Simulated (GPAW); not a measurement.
# MoP: convergence and level of theory in optics

How far do the settings move the optical read-outs of MoP?

Main program and level: GPAW 26.7.0; DFT, PBE, plane-wave PAW (GPAW data sets), scalar-relativistic, RPA, optical limit.

## 1. Set-up

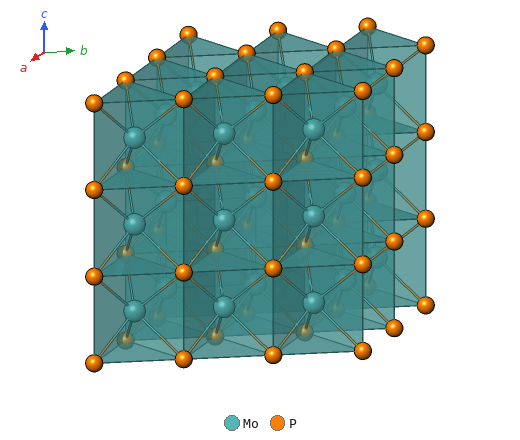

The cell as given, slightly off an axis (molybdenum teal, phosphorus orange). 2×2×2 cells are drawn. Some periodic images of atoms are drawn too.

As a file:

```
Mo P
1.0
     3.22300    0.00000    0.00000
    -1.61150    2.79120    0.00000
     0.00000    0.00000    3.19100
Mo P
1 1
Direct
  0.00000 0.00000 0.00000
  0.33333 0.66667 0.50000
```

## 2. Ground state

The self-consistent density comes first; it also tells whether there is a gap, which decides the occupations and the need for a Drude term.

This step: DFT, PBE, plane-wave PAW (GPAW data sets), scalar-relativistic, ground state (GPAW 26.7.0).

The input, gs.py:

```python
from ase import Atoms
from ase.dft.bandgap import bandgap
from gpaw import GPAW, PW, FermiDirac

atoms = Atoms(['Mo', 'P'],
              cell=[[3.223000000002, 0.000000000000, 0.000000000000],
                    [-1.611500000001, 2.791199876399, 0.000000000000],
                    [0.000000000000, 0.000000000000, 3.191000000000]],
              scaled_positions=[[0.000000000000, 0.000000000000, 0.000000000000],
                                [0.333333333333, 0.666666666667, 0.500000000000]],
              pbc=[True, True, True])
atoms.calc = GPAW(mode=PW(450), xc='PBE', kpts={'size': (9, 9, 7), 'gamma': True},
                  occupations=FermiDirac(0.05), maxiter=150, txt='gs.txt')
print('energy (eV)', atoms.get_potential_energy())
print('Fermi level (eV)', atoms.calc.get_fermi_level())
print('valence electrons', atoms.calc.get_number_of_electrons())
print('gap (eV)', bandgap(atoms.calc, output=None)[0])
print('direct gap (eV)', bandgap(atoms.calc, direct=True, output=None)[0])
atoms.calc.write('gs.gpw')
```

Launch:

```sh
OMP_NUM_THREADS=1 python gs.py
```

Numbers of over 12 decimals in the logs are rounded to 6 here.

The program printed:

```text
__  _  _
 | _ |_)|_||  |
 |__||  | ||/\| - 26.7.0

Versions:
  Python: 3.12.14
  ASE:    3.29.0
  Numpy:  2.5.5
  Scipy:  1.18.1
  Libxc:  7.0.0

Input parameters:
  mode=PW(ecut=450.000000),
  kpts=MonkhorstPack(size=(9, 9, 7), gamma=True),
  maxiter=150,
  occupations=Occupations(name='fermi-dirac', width=0.05, fixmagmom=False),
  xc=XC(name='PBE')

Diagonalizing LCAO Hamiltonian
Converting LCAO to pw mode

[...]
| band index |      eig [eV] | occ [0-2] |
|          0 |       -48.796 |     2.000 |
|          1 |       -22.987 |     2.000 |
|          2 |       -22.773 |     2.000 |
[...]
|         14 |        21.383 |     0.000 |
|         15 |        21.440 |     0.000 |

No gap
No difference between direct/indirect transitions

--- standard output ---
energy (eV) -17.950945
Fermi level (eV) 12.479111
valence electrons 19.0
gap (eV) 0.0
direct gap (eV) 0.0
[key lines of the parts left out:]
Converged in 9 steps
Free energy:     -17.955457
dipole moment: (-7.875123, -9.319376, -11.889151)  # |e|*Ang
```

Wall time 8.6 s (1 thread of Arm Neoverse V1, shared host); peak memory 0.13 GiB.

Numbers from this step:

* energy: -17.95 eV
* Fermi energy: 12.48 eV
* electrons: 19

There are states at the Fermi level within the smearing, so the occupations stay smeared and the carriers get a Drude term.

## 3. Bands for the response

The response needs many more empty bands than the density does.

This step: DFT, PBE, plane-wave PAW (GPAW data sets), scalar-relativistic, bands at fixed density (GPAW 26.7.0).

The input, nscf.py:

```python
from ase.dft.bandgap import bandgap
from gpaw import GPAW, FermiDirac

calc = GPAW('gs.gpw').fixed_density(kpts={'size': (18, 18, 18), 'gamma': True}, nbands=33, convergence={'bands': 27},
                                    occupations=FermiDirac(0.05), txt='nscf.txt')
print('gap (eV)', bandgap(calc, output=None)[0])
print('direct gap (eV)', bandgap(calc, direct=True, output=None)[0])
print('top band over the Fermi level (eV)', min(calc.get_eigenvalues(kpt=k)[26] for k in range(len(calc.get_ibz_k_points()))) - calc.get_fermi_level())
calc.write('full.gpw', mode='all')
```

Launch:

```sh
OMP_NUM_THREADS=1 python nscf.py
```

The program printed:

```text
Diagonalizing LCAO Hamiltonian
Converting LCAO to pw mode
convergence criteria:
- Maximum integral of absolute [eigenst]ate change: 4e-08 eV^2 / valence electron
maximum number of iterations: 150

SCF iterations
|iter     |      energy | eigst |  dens |
|iter:   1||             | +2.97 |       |
|iter:   2||             | +0.89 |       |
|iter:   3||             | -0.92 |       |
|iter:   4||             | -2.62 |       |
|iter:   5||             | -4.28 |       |
|iter:   6||             | -5.83 |       |
|iter:   7||             | -7.23 |       |
|iter:   8||             | -8.02c|       |
SCF steps: 8
  __  _  _
 | _ |_)|_||  |
 |__||  | ||/\| - 26.7.0

Versions:
  Python: 3.12.14
  ASE:    3.29.0
  Numpy:  2.5.5
  Scipy:  1.18.1
  Libxc:  7.0.0

Input parameters:
  mode=PW(ecut=450.000000),
  convergence={'bands': 27},
  gpts=array([16, 16, 16]),
  kpts=MonkhorstPack(size=(18, 18, 18), gamma=True),
  maxiter=150,
  nbands=33,
  occupations=Occupations(name='fermi-dirac', width=0.05, fixmagmom=False),
  parallel={},
  xc=XC(name='PBE')

--- standard output ---
gap (eV) 0.0
direct gap (eV) 0.0
top band over the Fermi level (eV) 25.815655
```

The job ended after 1.7 min (1 thread; peak memory 0.31 GiB).

## 4. Dielectric function, RPA

Local fields let the induced charge screen the field inside the cell, which as a rule lowers ε, most along directions where the density is uneven.

This step: DFT, PBE, plane-wave PAW (GPAW data sets), scalar-relativistic, RPA, optical limit (GPAW 26.7.0).

The input, df.py:

```python
from gpaw.response.df import DielectricFunction

df = DielectricFunction('full.gpw', frequencies={'type': 'nonlinear', 'domega0': 0.03, 'omega2': 8},
                        ecut=30,
                        eta=0.1,
                        nbands=27,
                        rate=0.1,
                        txt='df.txt')
for direction in ['x', 'z']:
    df.get_dielectric_function(xc='RPA', direction=direction, filename=f'df_{direction}.csv')
```

Launch:

```sh
OMP_NUM_THREADS=1 python df.py
```

The program printed:

```text
Using integrator: PointIntegrator
NonLinearFrequencyDescriptor(from 0.000 to 92.916 eV, 534 points)
Nonperiodic BCs:  [False False False]
Using integrator: PointIntegrator
NonLinearFrequencyDescriptor(from 0.000 to 92.916 eV, 534 points)
Nonperiodic BCs:  [False False False]
Using integrator: PointIntegrator

Calculating chi0 body with:
    Ground state adapter containing:
    Number of spins: 1
    Number of kpoints: 5832
    Number of irreducible kpoints: 370
    Number of completely occupied states: 9
    Number of partially occupied states: 11

[...]
Integral kind: spectral function wings

Calculating drude chi0 with:
    Number of frequency points:534
    Plasma frequency decay rate: 0.1 eV

    Ground state adapter containing:
    Number of spins: 1
    Number of kpoints: 5832
    Number of irreducible kpoints: 370
    Number of completely occupied states: 9
    Number of partially occupied states: 11

Symmetries of q_c:
    Direct symmetries (Uq -> q): 12
    Indirect symmetries (TUq -> q): 12
In total 24 allowed symmetries.

370 groups of equivalent kpoints. 93.655693% reduction.

Integral kind: intraband
Plasma frequency:
[[5.13+0.j 0.  -0.j 0.  +0.j]
 [0.  -0.j 5.13+0.j 0.  +0.j]
 [0.  +0.j 0.  +0.j 4.84+0.j]]
```

The job ended after 19 s (1 thread; peak memory 0.24 GiB).

Read-outs, printed or worked out from the files:

- main peak of the optical conductivity above 1 eV, first axis: 6.238 eV

The Im ε has structure finer than the step of the table below, so its rows give means over 1 eV, whole bins alone (the curve runs from 0.305 to 19.9 eV). Peaks (eV: height): E ∥ x 2.5: 18.4, 6.2: 16.1; E ∥ z 1.8: 19.9, 3.0: 18.2, 5.3: 25.3.

Table of Im ε by photon energy; means over each step:

```tsv
photon energy (eV)	E ∥ x	E ∥ z
1	18.2	10.1
2	14.5	14.0
3	14.1	15.4
4	7.84	10.8
5	12.3	22.9
6	14.7	14.9
7	11.1	8.52
8	5.15	6.58
9	4.21	6.35
10	5.08	4.27
11	4.17	3.33
12	3.66	2.30
13	2.47	2.18
14	1.58	1.18
15	0.991	0.851
16	0.824	0.756
17	0.580	0.386
18	0.580	0.404
19	0.462	0.460
```

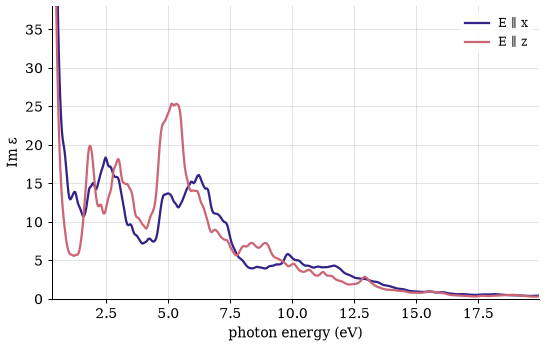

Im ε against photon energy.

## 5. Carrier damping, 0.4 eV

The carriers' scattering rate is a typed number in the Drude term.

df.py: that of step 4 with these lines changed.

```diff
@@ -6,5 +6,5 @@
                         nbands=27,
-                        rate=0.1,
+                        rate=0.4,
                         txt='df.txt')
-for direction in ['x', 'z']:
+for direction in ['x']:
     df.get_dielectric_function(xc='RPA', direction=direction, filename=f'df_{direction}.csv')
```

Launch:

```sh
OMP_NUM_THREADS=1 python df.py
```

The program printed:

```text
Using integrator: PointIntegrator
NonLinearFrequencyDescriptor(from 0.000 to 92.916 eV, 534 points)
Nonperiodic BCs:  [False False False]
Using integrator: PointIntegrator
NonLinearFrequencyDescriptor(from 0.000 to 92.916 eV, 534 points)
Nonperiodic BCs:  [False False False]
Using integrator: PointIntegrator

Calculating chi0 body with:
    Ground state adapter containing:
    Number of spins: 1
    Number of kpoints: 5832
    Number of irreducible kpoints: 370
    Number of completely occupied states: 9
    Number of partially occupied states: 11

[...]
Integral kind: spectral function wings

Calculating drude chi0 with:
    Number of frequency points:534
    Plasma frequency decay rate: 0.4 eV

    Ground state adapter containing:
    Number of spins: 1
    Number of kpoints: 5832
    Number of irreducible kpoints: 370
    Number of completely occupied states: 9
    Number of partially occupied states: 11

Symmetries of q_c:
    Direct symmetries (Uq -> q): 12
    Indirect symmetries (TUq -> q): 12
In total 24 allowed symmetries.

370 groups of equivalent kpoints. 93.655693% reduction.

Integral kind: intraband
Plasma frequency:
[[5.13+0.j 0.  -0.j 0.  +0.j]
 [0.  -0.j 5.13+0.j 0.  +0.j]
 [0.  +0.j 0.  +0.j 4.84+0.j]]
```

Run time: 19 s. Hardware: 1 thread; peak memory 0.24 GiB.

The runs together. The Im ε by photon energy; read off at these points:

```tsv
photon energy (eV)	base run	carrier damping, 0.4 eV
1.0	13.3	-
2.0	14.9	16.7
2.5	18.2	19.1
3.0	15.5	16.0
4.0	7.23	7.47
5.0	13.7	13.8
6.0	15.1	15.2
6.2	16.0	16.1
7.0	11.0	11.0
8.0	4.96	4.99
9.0	4.09	4.11
9.8	5.80	5.81
10.0	5.31	5.33
11.0	4.18	4.19
12.0	3.68	3.69
13.0	2.54	2.54
14.0	1.58	1.59
15.0	0.951	0.956
16.0	0.865	0.869
17.0	0.596	0.599
18.0	0.592	0.595
19.0	0.469	0.472
```

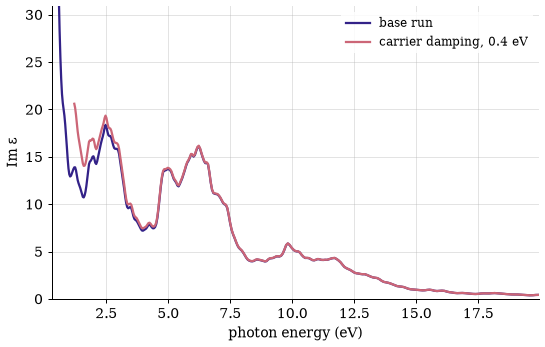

Im ε, plotted against photon energy.

The conductivity's main peak above 1 eV stays at 6.24 eV, at about the same cost with the bands' step included (this step alone took 19 s, against 19 s). The two runs hold different numbers of directions, so their times don't compare closely.

## 6. ALDA kernel

ALDA on top of RPA lets exchange and correlation respond too.

This step: DFT, PBE, plane-wave PAW (GPAW data sets), scalar-relativistic, linear-response TDDFT with the ALDA kernel, optical limit (GPAW 26.7.0).

The input, df.py:

```python
from gpaw.response.df import DielectricFunction

df = DielectricFunction('full.gpw', frequencies={'type': 'nonlinear', 'domega0': 0.03, 'omega2': 8},
                        ecut=30,
                        eta=0.1,
                        nbands=27,
                        rate=0.1,
                        txt='df.txt')
for direction in ['x']:
    df.get_dielectric_function(xc='ALDA', direction=direction, filename=f'df_{direction}.csv')
```

Launch:

```sh
OMP_NUM_THREADS=1 python df.py
```

The program printed:

```text
Using integrator: PointIntegrator
NonLinearFrequencyDescriptor(from 0.000 to 92.916 eV, 534 points)
Nonperiodic BCs:  [False False False]
Using integrator: PointIntegrator
NonLinearFrequencyDescriptor(from 0.000 to 92.916 eV, 534 points)
Nonperiodic BCs:  [False False False]
Using integrator: PointIntegrator

Calculating chi0 body with:
    Ground state adapter containing:
    Number of spins: 1
    Number of kpoints: 5832
    Number of irreducible kpoints: 370
    Number of completely occupied states: 9
    Number of partially occupied states: 11

[...]
Integral kind: spectral function wings

Calculating drude chi0 with:
    Number of frequency points:534
    Plasma frequency decay rate: 0.1 eV

    Ground state adapter containing:
    Number of spins: 1
    Number of kpoints: 5832
    Number of irreducible kpoints: 370
    Number of completely occupied states: 9
    Number of partially occupied states: 11

Symmetries of q_c:
    Direct symmetries (Uq -> q): 12
    Indirect symmetries (TUq -> q): 12
In total 24 allowed symmetries.

370 groups of equivalent kpoints. 93.655693% reduction.

Integral kind: intraband
Plasma frequency:
[[5.13+0.j 0.  -0.j 0.  +0.j]
 [0.  -0.j 5.13+0.j 0.  +0.j]
 [0.  +0.j 0.  +0.j 4.84+0.j]]
```

It took 19 s on 1 thread; peak memory 0.31 GiB.

Read-outs, printed or worked out from the files:

- main peak of the optical conductivity above 1 eV, first axis: 6.237 eV

The runs together. The Im ε by photon energy; read off at these points:

```tsv
photon energy (eV)	base run	ALDA kernel
1.0	13.3	13.3
2.0	14.9	15.0
2.5	18.2	18.2
3.0	15.5	15.4
4.0	7.23	7.23
5.0	13.7	13.7
6.0	15.1	15.1
6.2	16.0	16.0
7.0	11.0	11.0
8.0	4.96	5.00
9.0	4.09	4.17
9.8	5.80	5.95
10.0	5.31	5.44
11.0	4.18	4.29
12.0	3.68	3.72
13.0	2.54	2.56
14.0	1.58	1.58
15.0	0.951	0.961
16.0	0.865	0.877
17.0	0.596	0.594
18.0	0.592	0.583
19.0	0.469	0.450
```

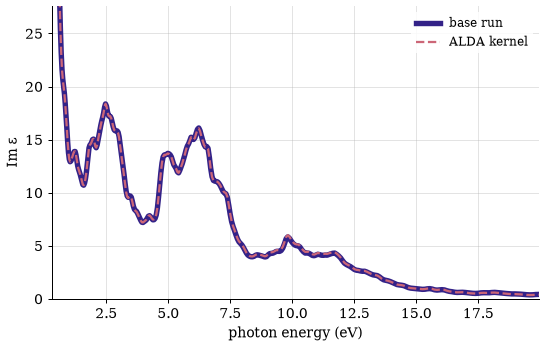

Im ε against photon energy.

The conductivity's main peak above 1 eV stays at 6.24 eV, at about the same cost with the bands' step included (this step alone took 19 s, against 19 s). The two runs hold different numbers of directions, so their times don't compare closely.

## 7. Tetrahedron sum

Tetrahedron integration interpolates energies linearly between mesh points.

This step: DFT, PBE, plane-wave PAW (GPAW data sets), scalar-relativistic, RPA, optical limit (GPAW 26.7.0).

df.py: that of step 6 with these lines changed.

```diff
@@ -6,2 +6,3 @@
                         nbands=27,
+                        integrationmode='tetrahedron integration',
                         rate=0.1,
@@ -9,2 +10,2 @@
 for direction in ['x']:
-    df.get_dielectric_function(xc='ALDA', direction=direction, filename=f'df_{direction}.csv')
+    df.get_dielectric_function(xc='RPA', direction=direction, filename=f'df_{direction}.csv')
```

Launch:

```sh
OMP_NUM_THREADS=1 python df.py
```

The program printed:

```text
Using integrator: TetrahedronIntegrator
NonLinearFrequencyDescriptor(from 0.000 to 92.916 eV, 534 points)
Nonperiodic BCs:  [False False False]
Using integrator: TetrahedronIntegrator
NonLinearFrequencyDescriptor(from 0.000 to 92.916 eV, 534 points)
Nonperiodic BCs:  [False False False]
Using integrator: TetrahedronIntegrator

Calculating chi0 body with:
    Ground state adapter containing:
    Number of spins: 1
    Number of kpoints: 5832
    Number of irreducible kpoints: 370
    Number of completely occupied states: 9
    Number of partially occupied states: 11

[...]
In total 24 allowed symmetries.

370 groups of equivalent kpoints. 93.655693% reduction.

Calculating drude chi0 with:
    Number of frequency points:534
    Plasma frequency decay rate: 0.1 eV

    Ground state adapter containing:
    Number of spins: 1
    Number of kpoints: 5832
    Number of irreducible kpoints: 370
    Number of completely occupied states: 9
    Number of partially occupied states: 11

Symmetries of q_c:
    Direct symmetries (Uq -> q): 12
    Indirect symmetries (TUq -> q): 12
In total 24 allowed symmetries.

370 groups of equivalent kpoints. 93.655693% reduction.

Plasma frequency:
[[4.7 +0.j 0.  +0.j 0.  +0.j]
 [0.  +0.j 4.7 +0.j 0.  +0.j]
 [0.  +0.j 0.  +0.j 5.55+0.j]]
```

Run time: 25 s. Hardware: 1 thread; peak memory 0.24 GiB.

Numbers from this step:

- main peak of the optical conductivity above 1 eV, first axis: 6.286 eV

The tetrahedron sum gives smoother curves; where it departs from the point sum, at least one of the two isn't converged on this mesh.

(Part 1 of 2 ends here.)

[Machine, clock and banner lines and Python warnings are left out of the logs.]

[Logs are printed without paths, hosts, clocks, repeated set-up lines and the standing remarks that a program may print on its own settings, such as how far it seeks lower states.]

[Hosts, paths, dates, database ids (printed as entryN), source tags and the programs' standing remarks are cut or masked in the printed files.]
